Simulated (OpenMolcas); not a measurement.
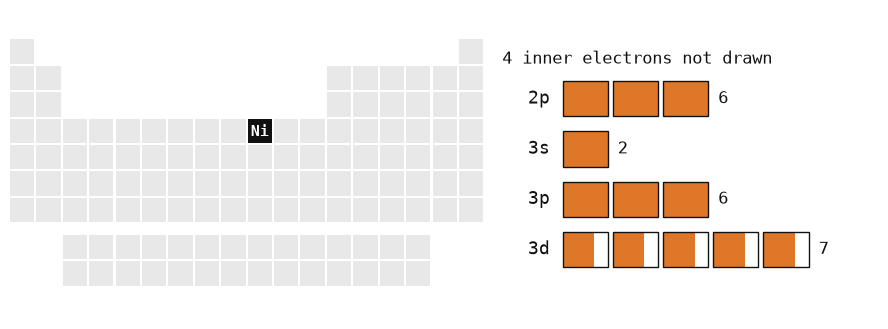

*Left, the place of nickel in the periodic table; right, the outer shells of the leading configuration of the lowest level: a box for each of the 2l + 1 orbitals, shaded by the share of the shell that is filled, with the electron count at the right.*

**Multiconfigurational calculation, with input and output: Ni³⁺**

System: Ni³⁺, among 5 point charges of −2.5 e at 2.12 Å, square pyramid (C4v), axial distortion 1.19, whose field is part of the energies.
Method: state-averaged SS-CASPT2, IPEA shift 0.25, imaginary shift 0.1 hartree, closed shells 3s 3p correlated, active space 7 electrons in the shell 3d, basis ANO-RCC-VDZP, DKH2 scalar Hamiltonian, spin-orbit coupling by RASSI with atomic mean-field integrals (OpenMolcas).

**The program's output (extracts)**
```
--- CASPT2 ---
Orbital specifications:
      -----------------------

      Symmetry species                           1
                                                 a
      Frozen orbitals                            5
      Inactive orbitals                          4
      Active orbitals                            5
      Secondary orbitals                        20
      Deleted orbitals                           0
      Number of basis functions                 34
Type of calculation                        SS-CASPT2
      Fock operator                              state-specific
      IPEA shift                                 0.25
      Real shift                                 0.00
      Imaginary shift                            0.10
      The input orbitals will be transformed to quasi-canonical
Reference energy:       -1526.0431528735
      E2 (Non-variational):      -0.3709681739
      Shift correction:          -0.0000912604
      E2 (Variational):          -0.3710594343
      Total energy:           -1526.4142123079
      Residual norm:              0.0000002385
      Reference weight:           0.95119
      Contributions to the CASPT2 correlation energy
      Active & Virtual Only:         -0.1488405321
      One Inactive Excited:          -0.1649580240
      Two Inactive Excited:          -0.0571696178
Reference energy:       -1526.0397211061
      E2 (Non-variational):      -0.3742631323
      Shift correction:          -0.0000932292
      E2 (Variational):          -0.3743563615
      Total energy:           -1526.4140774676
      Residual norm:              0.0000001790
      Reference weight:           0.95008
      Contributions to the CASPT2 correlation energy
      Active & Virtual Only:         -0.1509588895
      One Inactive Excited:          -0.1659090545
      Two Inactive Excited:          -0.0573951883
::    CASPT2 Root  1     Total energy:  -1526.41421231
::    CASPT2 Root  2     Total energy:  -1526.41407747
::    CASPT2 Root  3     Total energy:  -1526.41407747
::    CASPT2 Root  4     Total energy:  -1526.40244872
::    CASPT2 Root  5     Total energy:  -1526.38650903
::    CASPT2 Root  6     Total energy:  -1526.39033131
::    CASPT2 Root  7     Total energy:  -1526.39033131
::    CASPT2 Root  8     Total energy:  -1526.32708136
::    CASPT2 Root  9     Total energy:  -1526.32708135
::    CASPT2 Root 10     Total energy:  -1526.27481793
--- CASPT2 ---
Orbital specifications:
      -----------------------

      Symmetry species                           1
                                                 a
      Frozen orbitals                            5
      Inactive orbitals                          4
      Active orbitals                            5
      Secondary orbitals                        20
      Deleted orbitals                           0
      Number of basis functions                 34
Type of calculation                        SS-CASPT2
      Fock operator                              state-specific
      IPEA shift                                 0.25
      Real shift                                 0.00
      Imaginary shift                            0.10
      The input orbitals will be transformed to quasi-canonical
Reference energy:       -1525.9461943511
      E2 (Non-variational):      -0.3779087151
      Shift correction:          -0.0000969810
      E2 (Variational):          -0.3780056961
      Total energy:           -1526.3242000473
      Residual norm:              0.0000004210
      Reference weight:           0.95024
      Contributions to the CASPT2 correlation energy
      Active & Virtual Only:         -0.1511849344
      One Inactive Excited:          -0.1683532347
      Two Inactive Excited:          -0.0583705460
Reference energy:       -1525.9429797364
      E2 (Non-variational):      -0.3795341202
      Shift correction:          -0.0000903442
      E2 (Variational):          -0.3796244644
      Total energy:           -1526.3226042009
      Residual norm:              0.0000007918
      Reference weight:           0.94976
      Contributions to the CASPT2 correlation energy
      Active & Virtual Only:         -0.1515255522
      One Inactive Excited:          -0.1699708714
      Two Inactive Excited:          -0.0580376967
::    CASPT2 Root  1     Total energy:  -1526.32420005
::    CASPT2 Root  2     Total energy:  -1526.32260420
::    CASPT2 Root  3     Total energy:  -1526.32190482
::    CASPT2 Root  4     Total energy:  -1526.32190482
::    CASPT2 Root  5     Total energy:  -1526.31833769
::    CASPT2 Root  6     Total energy:  -1526.31382587
::    CASPT2 Root  7     Total energy:  -1526.31382587
::    CASPT2 Root  8     Total energy:  -1526.31218217
::    CASPT2 Root  9     Total energy:  -1526.31095447
::    CASPT2 Root 10     Total energy:  -1526.30587330
::    CASPT2 Root 11     Total energy:  -1526.30587330
::    CASPT2 Root 12     Total energy:  -1526.30378419
::    CASPT2 Root 13     Total energy:  -1526.30378420
::    CASPT2 Root 14     Total energy:  -1526.30087840
::    CASPT2 Root 15     Total energy:  -1526.29317933
::    CASPT2 Root 16     Total energy:  -1526.28368988
::    CASPT2 Root 17     Total energy:  -1526.27617929
::    CASPT2 Root 18     Total energy:  -1526.27617929
::    CASPT2 Root 19     Total energy:  -1526.27735799
::    CASPT2 Root 20     Total energy:  -1526.28334069
::    CASPT2 Root 21     Total energy:  -1526.27307955
::    CASPT2 Root 22     Total energy:  -1526.26123140
::    CASPT2 Root 23     Total energy:  -1526.26123140
::    CASPT2 Root 24     Total energy:  -1526.27243903
::    CASPT2 Root 25     Total energy:  -1526.26187589
::    CASPT2 Root 26     Total energy:  -1526.26138805
::    CASPT2 Root 27     Total energy:  -1526.26764581
::    CASPT2 Root 28     Total energy:  -1526.26764581
::    CASPT2 Root 29     Total energy:  -1526.20346489
::    CASPT2 Root 30     Total energy:  -1526.20346489
```

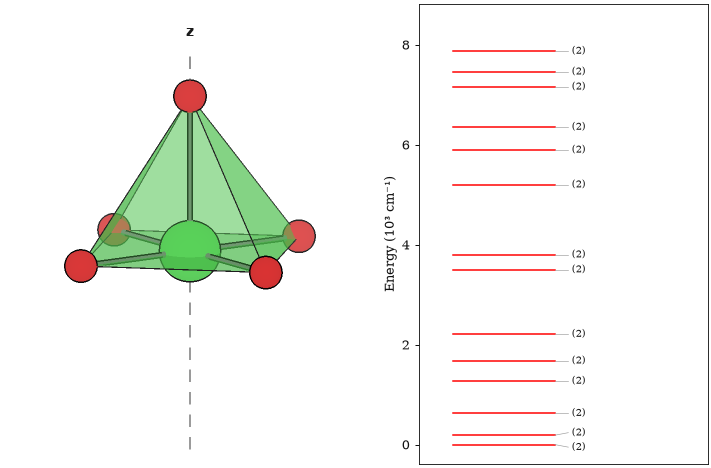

*Ni³⁺ (3d⁷) among 5 point charges of −2.5 e at 2.12 Å, arranged as: square pyramid (C4v), axial distortion 1.19, with its levels. Labels give the representation in O, Td, D4 or D3 as the site allows (double group for half-integer spin) where it could be assigned and, in brackets, the degeneracy; spin-free states, where drawn, share the zero of the spin-orbit levels.*

The ground level is a Kramers doublet, 100 % from states of spin multiplicity 4. Its principal g values are 1.55, 6.53 and 6.53, easy-plane. The next level lies at 186 cm⁻¹.

**Input file**
```
&GATEWAY
Coord
1

Ni 0.0 0.0 0.0
Basis=ANO-RCC-VDZP
Group=NoSym
NoMove
AngMom=0.0 0.0 0.0
AMFI
XField
5 Angstrom 0
2.120000 0.000000 0.000000 -2.500000
0.000000 2.120000 0.000000 -2.500000
-2.120000 0.000000 0.000000 -2.500000
0.000000 -2.120000 0.000000 -2.500000
0.000000 0.000000 2.522800 -2.500000
&SEWARD
&RASSCF
FileOrb=start.orb
Symmetry=1
Spin=4
nActEl=7 0 0
Inactive=9
Ras2=5
CIRoot=10 10 1
SDav=10
CIMx=300
Iter=120 100
PrWF=0.3
OrbListing=Nothing
MaxOrb=0
>>> COPY $Project.JobIph JOB001
&RASSCF
FileOrb=start.orb
Symmetry=1
Spin=2
nActEl=7 0 0
Inactive=9
Ras2=5
CIRoot=40 40 1
SDav=40
CIMx=300
Iter=120 100
PrWF=0.3
OrbListing=Nothing
MaxOrb=0
>>> COPY $Project.JobIph JOB002
&RASSI
NrOfJobIphs=2 10 40
1 2 3 4 5 6 7 8 9 10
1 2 3 4 5 6 7 8 9 10 11 12 13 14 15 16 17 18 19 20 21 22 23 24 25 26 27
28 29 30 31 32 33 34 35 36 37 38 39 40
IphNames
JOB001
JOB002
EJob
SpinOrbit
DIPRint=1.0
SOCoupling=1000.0
Subsets=2
Property=9
'ANGMOM' 1 'ANGMOM' 2 'ANGMOM' 3 'MLTPL  1' 1 'MLTPL  1' 2 'MLTPL  1' 3
'AMFI' 1 'AMFI' 2 'AMFI' 3
SOProperty=3
'ANGMOM' 1 'ANGMOM' 2 'ANGMOM' 3
>>> COPY JOB001 $Project.JobIph
&CASPT2
Multistate=10 1 2 3 4 5 6 7 8 9 10
NoMult
Frozen=5
IPEA=0.25
Imaginary=0.1
MaxIter=60
WThr=0.0 0.3 0.05
PrWF=0.5
NoMix
>>> COPY JOB002 $Project.JobIph
&CASPT2
Multistate=40 1 2 3 4 5 6 7 8 9 10 11 12 13 14 15 16 17 18 19 20 21 22
23 24 25 26 27 28 29 30 31 32 33 34 35 36 37 38 39 40
NoMult
Frozen=5
IPEA=0.25
Imaginary=0.1
MaxIter=60
WThr=0.0 0.3 0.05
PrWF=0.5
NoMix
```

The file start.orb holds starting orbitals from an earlier step. A driver script formed the levels outside the program, from RASSI's spin-orbit matrix and the CASPT2 energies (for multi-state variants, the effective Hamiltonian), averaged over the components of each term or state. The log and the time are those of the CASPT2 step.

Command:
```bash
OMP_NUM_THREADS=1 MOLCAS_MEM=1689 MOLCAS_PROJECT=a pymolcas a.inp > a.log  # once for each step of the input, in one work folder
```

**Key numbers**

- outcome: converged
- energy of the lowest spin-free term: −1526.41421 hartree
- energy of the lowest spin-orbit level: −1526.41932 hartree
- CASPT2 correlation energy: −0.3711 hartree
- largest spread among components of a term: 0.0 cm⁻¹
- lowest reference weight: 0.944
- hardware: 1 thread of Arm Neoverse V2, 24 GiB of memory available, shared host
- wall time: 3.4 s

**Notes**

Caveats: point charges lack covalency, field too small at true ligand charges; small active space favours high spin, ground spin may be wrong.
